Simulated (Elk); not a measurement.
**LiF (Griceite): optical spectra by all-electron TDDFT kernels and BSE**

Aim: the absorption spectrum of LiF (Griceite) from independent particles, RPA, two TDDFT kernels and the Bethe-Salpeter equation.

Method: PBE with a scissors shift, linear response and BSE, all-electron APW+lo, in Elk 11.2.3 (patched build).

## Step 1: The structure

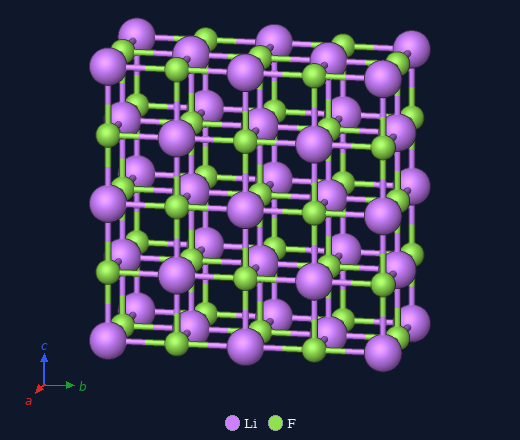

The cell as given, slightly off an axis (lithium purple, fluorine green). 1×2×2 cells are drawn. This picture shows the conventional cell, with its axes. Some periodic images of atoms are drawn too.

Structure file:

```cif
data_structure
_symmetry_space_group_name_H-M 'Fm-3m'
_symmetry_Int_Tables_number 225
_cell_length_a 4.0280
_cell_length_b 4.0280
_cell_length_c 4.0280
_cell_angle_alpha 90.000
_cell_angle_beta 90.000
_cell_angle_gamma 90.000
_cell_volume 65.35
loop_
_atom_site_label
_atom_site_type_symbol
_atom_site_symmetry_multiplicity
_atom_site_Wyckoff_symbol
_atom_site_fract_x
_atom_site_fract_y
_atom_site_fract_z
_atom_site_occupancy
Li1 Li 4 a 0.00000 0.00000 0.00000 1
F1 F 4 b 0.50000 0.00000 0.00000 1
```

The cell and positions come from the Crystallography Open Database and are kept as given unless a step says otherwise.

## Step 2: Ground state

File elk.in:

```
tasks
  0

xctype
  20

rgkmax
  8.5

gmaxvr
  18.0

lmaxapw
  10

lmaxo
  8

nxlo
  2

lorbcnd
  .true.

autolinengy
  .true.

tshift
  .false.

ngridk
  8 8 8

swidth
  0.0005

maxscl
  80

sppath
  './'

avec
  0.0000000000 3.8059084150 3.8059084150
  3.8059084150 0.0000000000 3.8059084150
  3.8059084150 3.8059084150 -0.0000000000

atoms
  2
  'Li.in'
  1
  0.0000000000 0.0000000000 0.0000000000
  'F.in'
  1
  0.5000000000 0.5000000000 0.5000000000
```

Started as:

```bash
> OMP_NUM_THREADS=4 elk > log
```

Numbers of over 12 decimals in the logs are rounded to 6 here.

Output:

```text
┌─────────────────────────┐
│ Elk code version 11.2.3 │
└─────────────────────────┘

All units are atomic (Hartree, Bohr, etc.)

┌─────────────────────────────────────────────────┐
│ Ground-state run starting from atomic densities │
└─────────────────────────────────────────────────┘

Lattice vectors :
   0.000000000       3.805908415       3.805908415
   3.805908415       0.000000000       3.805908415
   3.805908415       3.805908415      -0.000000000

Reciprocal lattice vectors :
 -0.8254514589      0.8254514589      0.8254514589
  0.8254514589     -0.8254514589      0.8254514589
  0.8254514589      0.8254514589     -0.8254514589

Unit cell volume      :    110.2567014
Brillouin zone volume :    2.249751809

Muffin-tin inner radius fraction :   0.1000000000E-01

Nuclei treated as point charges

Species : 1 (Li)
 parameters loaded from : Li.in
 name : lithium
 nuclear charge    :   -3.000000000
 electronic charge :    3.000000000
 atomic mass :    12652.66898
 muffin-tin radius :    1.779114512
 number of radial points in muffin-tin :    593
 inner part over the whole radius :   0.9843898170E-02
 number on inner part of muffin-tin    :    401
 approximate nuclear radius :   0.4000070961E-04
 number of mesh points to nuclear radius :    148
 atomic positions (lattice), magnetic fields (Cartesian) :
  1 :   0.00000000  0.00000000  0.00000000    0.00000000  0.00000000  0.00000000

Species : 2 (F)
 parameters loaded from : F.in
 name : fluorine
 nuclear charge    :   -9.000000000
 electronic charge :    9.000000000
 atomic mass :    34631.97045
 muffin-tin radius :    1.976793903
 number of radial points in muffin-tin :    593
 inner part over the whole radius :   0.9985013495E-02
 number on inner part of muffin-tin    :    410
 approximate nuclear radius :   0.5278478738E-04
 number of mesh points to nuclear radius :    175
 atomic positions (lattice), magnetic fields (Cartesian) :
  1 :   0.50000000  0.50000000  0.50000000    0.00000000  0.00000000  0.00000000

Total number of atoms per unit cell :    2
Total muffin-tin volume :    55.94583769
 ratio of muffin-tin to unit cell volume :   0.5074143972

Spin treatment :
 spin-unpolarised

Number of Bravais lattice symmetries :   48
Number of crystal symmetries         :   48
Crystal has inversion symmetry
Real symmetric eigensolver will be used

k-point grid :      8     8     8
k-point offset :    0.000000000       0.000000000       0.000000000
k-point set is reduced with full crystal symmetry group
Total number of k-points :       29

Muffin-tin radius times maximum |G+k| :    8.500000000
 using average radius
Maximum |G+k| for APW functions       :    4.526201952
Maximum (1/2)|G+k|²                   :    10.24325206
Maximum |G| for potential and density :    18.00000000
Constant for pseudocharge density :    9
 order of it for each species :   16  16
[...]
│ Loop number : 1 │
└─────────────────┘

Energies :
 Fermi                       :    -0.204368
 sum of occupied eigenvalues :     -54.976844012774
 electron kinetic            :      108.74426163044
 core electron kinetic       :      74.497867810970
 Coulomb                     :     -203.83392837110
 Coulomb potential           :     -144.75358533359
 nuclear-nuclear             :     -30.970474791133
 electron-nuclear            :     -202.10061143179
 Hartree                     :      29.237157851823
 Madelung                    :     -131.45713570431
 xc potential                :     -18.967520309632
 exchange                    :     -12.152271106610
 correlation                 :    -0.391052
 electron entropic           :    -0.10784002424998E-11
 total energy                :     -107.63299011323

Difference between fixed linearisation and Fermi energies (dlefe) :  -0.4682260305E-01

Density of states at Fermi energy :   0.2000012168E-06
 (states/Hartree/unit cell)

Estimated indirect band gap :   0.3690693105
 from k-point 1 to k-point 1
Estimated direct band gap   :   0.3690693105
 at k-point 1

Charges :
 core                        :    2.000000000
 valence                     :    10.00000000
 interstitial                :   0.6836789838
 muffin-tins (core leakage)
  species : 1 (Li)
   atom 1                    :    2.140624126     (   0.000000000    )
  species : 2 (F)
   atom 1                    :    9.175696890     ( -0.2944887605E-06)
 total in muffin-tins        :    11.31632102
 total calculated charge     :    11.99997649
 total charge                :    12.00000000
 error                       :   0.2351223615E-04

[... loops left out ...]

┌──────────────────┐
│ Loop number : 15 │
└──────────────────┘

Energies :
 Fermi                       :    -0.49701274087857E-01
 sum of occupied eigenvalues :     -53.246914818332
 electron kinetic            :      107.41500376516
 core electron kinetic       :      74.469937138365
 Coulomb                     :     -202.60344148266
 Coulomb potential           :     -144.76211366778
 nuclear-nuclear             :     -30.970474791133
 electron-nuclear            :     -199.60134925844
 Hartree                     :      27.968382566919
 Madelung                    :     -130.22238464876
 xc potential                :     -15.899804915706
 exchange                    :     -11.971323130644
 correlation                 :    -0.390344
 electron entropic           :    -0.10765051039014E-11
 total energy                :     -107.55010441243

Difference between fixed linearisation and Fermi energies (dlefe) :  -0.5288048934E-01

Density of states at Fermi energy :   0.2000012152E-06
 (states/Hartree/unit cell)

Estimated indirect band gap :   0.3330072419
 from k-point 1 to k-point 1
Estimated direct band gap   :   0.3330072419
 at k-point 1

Charges :
 core                        :    2.000000000
 valence                     :    10.00000000
 interstitial                :   0.7755412209
 muffin-tins (core leakage)
  species : 1 (Li)
   atom 1                    :    2.174309629     (   0.000000000    )
  species : 2 (F)
   atom 1                    :    9.050149150     ( -0.2944868078E-06)
 total in muffin-tins        :    11.22445878
 total calculated charge     :    11.99997584
 total charge                :    12.00000000
 error                       :   0.2416182500E-04

┌──────────────────────────────┐
│ Self-consistent loop stopped │
└──────────────────────────────┘

Wrote STATE.OUT
```

Elapsed: 7.4 s, on 4 threads of Arm Neoverse V1, shared host; peak memory 0.1 GiB; 23 s of CPU time.

Gap 9.06 eV, least direct gap 9.06 eV on this mesh.

## Step 3: TB09 potential

The TB09 potential is fitted to give wider gaps than a GGA at the cost of a density functional; the difference of the two least direct gaps sets the scissors shift.

elk.in, as its differences from that of step 2:

```diff
@@ -4,3 +4,3 @@
 xctype
-  20
+  100 208 12
 
@@ -18,9 +18,3 @@
 
-nxlo
-  2
-
 lorbcnd
-  .true.
-
-autolinengy
   .true.
@@ -37,3 +31,12 @@
 maxscl
-  80
+  35
+
+mixtype
+  3
+
+epspot
+  1.e-5
+
+epsengy
+  1.0
```

Started as:

```bash
> OMP_NUM_THREADS=4 elk > log
```

Output:

```text
┌─────────────────────────┐
│ Elk code version 11.2.3 │
└─────────────────────────┘

All units are atomic (Hartree, Bohr, etc.)

┌─────────────────────────────────────────────────┐
│ Ground-state run starting from atomic densities │
└─────────────────────────────────────────────────┘

Lattice vectors :
   0.000000000       3.805908415       3.805908415
   3.805908415       0.000000000       3.805908415
   3.805908415       3.805908415      -0.000000000

Reciprocal lattice vectors :
 -0.8254514589      0.8254514589      0.8254514589
[...]
valence                     :    10.00000000
 interstitial                :   0.5985870526
 muffin-tins (core leakage)
  species : 1 (Li)
   atom 1                    :    2.114231295     (   0.000000000    )
  species : 2 (F)
   atom 1                    :    9.287181652     ( -0.2944952118E-06)
 total in muffin-tins        :    11.40141295
 total calculated charge     :    11.99997212
 total charge                :    12.00000000
 error                       :   0.2787937938E-04

Tran-Blaha '09 constant c :    1.555175902

┌──────────────────────────────┐
│ Self-consistent loop stopped │
└──────────────────────────────┘

Wrote STATE.OUT
[key lines of the parts left out:]
total energy                :     -94.774742020025
```

Elapsed: 23 s, on 4 threads; peak memory 0.1 GiB.

Gap 12.71 eV, least direct gap 12.71 eV on this mesh. The potential's own target was not met, but the gap had settled. The shift taken is 3.651 eV.

## Step 4: Shifted mesh for spectra

Spectra converge faster on a mesh shifted off the symmetry points, so the states are solved again there.

elk.in, as its differences from that of step 3:

```diff
@@ -4,3 +4,3 @@
 xctype
-  100 208 12
+  20
 
@@ -18,3 +18,9 @@
 
+nxlo
+  2
+
 lorbcnd
+  .true.
+
+autolinengy
   .true.
@@ -25,3 +31,3 @@
 ngridk
-  8 8 8
+  4 4 4
 
@@ -31,12 +37,9 @@
 maxscl
-  35
+  80
 
-mixtype
-  3
+vkloff
+  0.05 0.15 0.25
 
-epspot
-  1.e-5
-
-epsengy
-  1.0
+nempty
+  10
```

Started as:

```bash
> OMP_NUM_THREADS=4 elk > log
```

Output:

```text
┌─────────────────────────┐
│ Elk code version 11.2.3 │
└─────────────────────────┘

All units are atomic (Hartree, Bohr, etc.)

┌─────────────────────────────────────────────────┐
│ Ground-state run starting from atomic densities │
└─────────────────────────────────────────────────┘

Lattice vectors :
   0.000000000       3.805908415       3.805908415
   3.805908415       0.000000000       3.805908415
   3.805908415       3.805908415      -0.000000000

Reciprocal lattice vectors :
 -0.8254514589      0.8254514589      0.8254514589
[...]
Charges :
 core                        :    2.000000000
 valence                     :    10.00000000
 interstitial                :   0.7753723128
 muffin-tins (core leakage)
  species : 1 (Li)
   atom 1                    :    2.174266122     (   0.000000000    )
  species : 2 (F)
   atom 1                    :    9.050361565     ( -0.2944865871E-06)
 total in muffin-tins        :    11.22462769
 total calculated charge     :    11.99997507
 total charge                :    12.00000000
 error                       :   0.2492908166E-04

┌──────────────────────────────┐
│ Self-consistent loop stopped │
└──────────────────────────────┘

Wrote STATE.OUT
[key lines of the parts left out:]
total energy                :     -107.55006950261
```

Elapsed: 13 s, on 4 threads; peak memory 0.11 GiB; 46 s of CPU time.

Gap 9.17 eV, least direct gap 9.17 eV on this mesh.

## Step 5: Independent particles

The simplest spectrum: a sum over transitions, no local fields.

elk.in, as its differences from that of step 4:

```diff
@@ -1,3 +1,4 @@
 tasks
-  0
+  120
+  121
 
@@ -33,8 +34,2 @@
 
-swidth
-  0.0005
-
-maxscl
-  80
-
 vkloff
@@ -44,2 +39,20 @@
   10
+
+swidth
+  0.00551
+
+scissor
+  0.13418
+
+gmaxrf
+  2.5
+
+wplot
+  434 100 0
+  0.0 0.7979
+
+optcomp
+  1 1
+  2 2
+  3 3
```

Started as:

```bash
> OMP_NUM_THREADS=4 elk > log
```

Output:

```text
┌─────────────────────────────────┐
│ Elk code version 11.2.3 started │
└─────────────────────────────────┘

Info(readinput): the functional depends on the density's gradient
 muffin-tin radial points multiplied by    2.00000
 (not where nrmtscf is given)

┌────────────────────┐
│ Current task : 120 │
└────────────────────┘
Info(checkmt): changed muffin-tin radius of species 1 (Li) from   1.8000 to   1.7791
Info(checkmt): changed muffin-tin radius of species 2 (F) from   2.0000 to   1.9768

Info(genpmat): 1 of 64 k-points
Info(genpmat): 2 of 64 k-points
[... further progress lines ...]

Info(writepmat):
 momentum matrix elements written to file PMAT.OUT

┌────────────────────┐
│ Current task : 121 │
└────────────────────┘
Info(dielectric): 1 of 64 k-points
Info(dielectric): 2 of 64 k-points
[... further progress lines ...]

Info(dielectric):
 dielectric tensor written to EPSILON_ij.OUT
 optical conductivity written to SIGMA_ij.OUT
 for components
  i = 1, j = 1
  i = 2, j = 2
  i = 3, j = 3

┌──────────────────┐
│ Elk code stopped │
└──────────────────┘
```

Elapsed: 0.88 s, on 4 threads; peak memory 0.07 GiB.

ε(0) = 1.88, tallest peak 2.88 at 14.76 eV.

## Step 6: RPA with local fields

Local fields come in through the Hartree kernel.

elk.in, as its differences from that of step 5:

```diff
@@ -1,4 +1,3 @@
 tasks
-  120
-  121
+  320
 
@@ -47,3 +46,3 @@
 gmaxrf
-  2.5
+  1.5
 
@@ -57,2 +56,5 @@
   3 3
+
+fxctype
+  1
```

Started as:

```bash
> OMP_NUM_THREADS=4 elk > log
```

Output:

```text
┌─────────────────────────────────┐
│ Elk code version 11.2.3 started │
└─────────────────────────────────┘

Info(readinput): the functional depends on the density's gradient
 muffin-tin radial points multiplied by    2.00000
 (not where nrmtscf is given)

┌────────────────────┐
│ Current task : 320 │
└────────────────────┘
Info(checkmt): changed muffin-tin radius of species 1 (Li) from   1.8000 to   1.7791
Info(checkmt): changed muffin-tin radius of species 2 (F) from   2.0000 to   1.9768
Info(tddftlr): 1 of 64 k-points
Info(tddftlr): 2 of 64 k-points
[... further progress lines ...]

Info(tddftlr):
 Dielectric tensor written to EPSILON_TDDFT_ij.OUT
 Inverse written to EPSINV_TDDFT_ij.OUT
 Macroscopic part written to EPSM_TDDFT_ij.OUT
 for components
  i = 1, j = 1
  i = 2, j = 2
  i = 3, j = 3

 Faraday angle parameters Δδ and Δβ written to FARADAY.OUT
 MOKE Kerr angle written to KERR_TDDFT.OUT
 Magnetic linear dichroism (MLD) spectrum written to MLD.OUT

 Note that the q-vector is zero and therefore the head of the
 tensor is a 3 × 3 matrix and the wings are 3 × ngrf matrices

┌──────────────────┐
│ Elk code stopped │
└──────────────────┘
```

Run time: 1.5 s. Hardware: 4 threads; peak memory 0.07 GiB; 5 s of CPU time.

ε(0) = 1.84, tallest peak 2.83 at 14.76 eV.

## Step 7: Bootstrap kernel

The bootstrap kernel is long-ranged and tied to the screening, and can bind an exciton.

elk.in, as its differences from that of step 6:

```diff
@@ -58,3 +58,3 @@
 fxctype
-  1
+  210
```

Started as:

```bash
> OMP_NUM_THREADS=4 elk > log
```

Output:

```text
┌─────────────────────────────────┐
│ Elk code version 11.2.3 started │
└─────────────────────────────────┘

Info(readinput): the functional depends on the density's gradient
 muffin-tin radial points multiplied by    2.00000
 (not where nrmtscf is given)

┌────────────────────┐
│ Current task : 320 │
└────────────────────┘
Info(checkmt): changed muffin-tin radius of species 1 (Li) from   1.8000 to   1.7791
Info(checkmt): changed muffin-tin radius of species 2 (F) from   2.0000 to   1.9768
Info(tddftlr): 1 of 64 k-points
Info(tddftlr): 2 of 64 k-points
[...]
Info(tddftlr): done 20 bootstrap iterations
 head of matrix v⁻¹⸍² f_xc v⁻¹⸍² :   0.3868340039
  multiplied by -4π gives α :   -4.861099459

Info(tddftlr):
 Dielectric tensor written to EPSILON_TDDFT_ij.OUT
 Inverse written to EPSINV_TDDFT_ij.OUT
 Macroscopic part written to EPSM_TDDFT_ij.OUT
 for components
  i = 1, j = 1
  i = 2, j = 2
  i = 3, j = 3

 Faraday angle parameters Δδ and Δβ written to FARADAY.OUT
 MOKE Kerr angle written to KERR_TDDFT.OUT
 Magnetic linear dichroism (MLD) spectrum written to MLD.OUT

 Note that the q-vector is zero and therefore the head of the
 tensor is a 3 × 3 matrix and the wings are 3 × ngrf matrices

┌──────────────────┐
│ Elk code stopped │
└──────────────────┘
```

Wall time 1.5 s (4 threads); peak memory 0.07 GiB.

ε(0) = 2.35, tallest peak 14.4 at 13.41 eV.

## Step 8: Adiabatic LDA kernel

A local kernel lacks the 1/q² term that binds excitons in a solid.

elk.in, as its differences from that of step 7:

```diff
@@ -58,3 +58,3 @@
 fxctype
-  210
+  3
```

Started as:

```bash
> OMP_NUM_THREADS=4 elk > log
```

Output:

```text
┌─────────────────────────────────┐
│ Elk code version 11.2.3 started │
└─────────────────────────────────┘

Info(readinput): the functional depends on the density's gradient
 muffin-tin radial points multiplied by    2.00000
 (not where nrmtscf is given)

┌────────────────────┐
│ Current task : 320 │
└────────────────────┘
Info(checkmt): changed muffin-tin radius of species 1 (Li) from   1.8000 to   1.7791
Info(checkmt): changed muffin-tin radius of species 2 (F) from   2.0000 to   1.9768
Info(tddftlr): 1 of 64 k-points
Info(tddftlr): 2 of 64 k-points
[... further progress lines ...]

Info(tddftlr):
 Dielectric tensor written to EPSILON_TDDFT_ij.OUT
 Inverse written to EPSINV_TDDFT_ij.OUT
 Macroscopic part written to EPSM_TDDFT_ij.OUT
 for components
  i = 1, j = 1
  i = 2, j = 2
  i = 3, j = 3

 Faraday angle parameters Δδ and Δβ written to FARADAY.OUT
 MOKE Kerr angle written to KERR_TDDFT.OUT
 Magnetic linear dichroism (MLD) spectrum written to MLD.OUT

 Note that the q-vector is zero and therefore the head of the
 tensor is a 3 × 3 matrix and the wings are 3 × ngrf matrices

┌──────────────────┐
│ Elk code stopped │
└──────────────────┘
```

The job ended after 1.9 s (4 threads; peak memory 0.07 GiB; 5.3 s of CPU time).

ε(0) = 1.86, tallest peak 2.86 at 14.76 eV.

## Step 9: Inverse dielectric matrix

The static inverse dielectric matrix screens the electron-hole attraction in the next steps.

elk.in, as its differences from that of step 8:

```diff
@@ -1,3 +1,3 @@
 tasks
-  320
+  180
 
@@ -46,3 +46,3 @@
 gmaxrf
-  1.5
+  2.5
 
@@ -56,5 +56,2 @@
   3 3
-
-fxctype
-  3
```

Started as:

```bash
> OMP_NUM_THREADS=4 elk > log
```

Output:

```text
┌─────────────────────────────────┐
│ Elk code version 11.2.3 started │
└─────────────────────────────────┘

Info(readinput): the functional depends on the density's gradient
 muffin-tin radial points multiplied by    2.00000
 (not where nrmtscf is given)

┌────────────────────┐
│ Current task : 180 │
└────────────────────┘
Info(checkmt): changed muffin-tin radius of species 1 (Li) from   1.8000 to   1.7791
Info(checkmt): changed muffin-tin radius of species 2 (F) from   2.0000 to   1.9768

Info(epsinv): 1 of 8 q-points
Info(epsinv): 2 of 8 q-points
[... further progress lines ...]

Info(writeepsinv):
 inverse RPA dielectric function, ϵ⁻¹(G,G',q,w), written to EPSINV.OUT

┌──────────────────┐
│ Elk code stopped │
└──────────────────┘
```

Run time: 10 s. Hardware: 4 threads; peak memory 0.08 GiB; 38 s of CPU time.

(Part 1 of 2 ends here.)

[Paths, hosts, dates, memory and timing lines, banners, echoed tables and standing remarks are left out of the program output.]

[Logs are printed without paths, hosts, clocks, repeated set-up lines and the standing remarks that a program may print on its own settings, such as how far it seeks lower states.]

[Runs of the session that timed out or met a known fault of the program may be left out.]

[Hosts, paths, dates, database ids (printed as entryN), source tags and the programs' standing remarks are cut or masked in the printed files.]
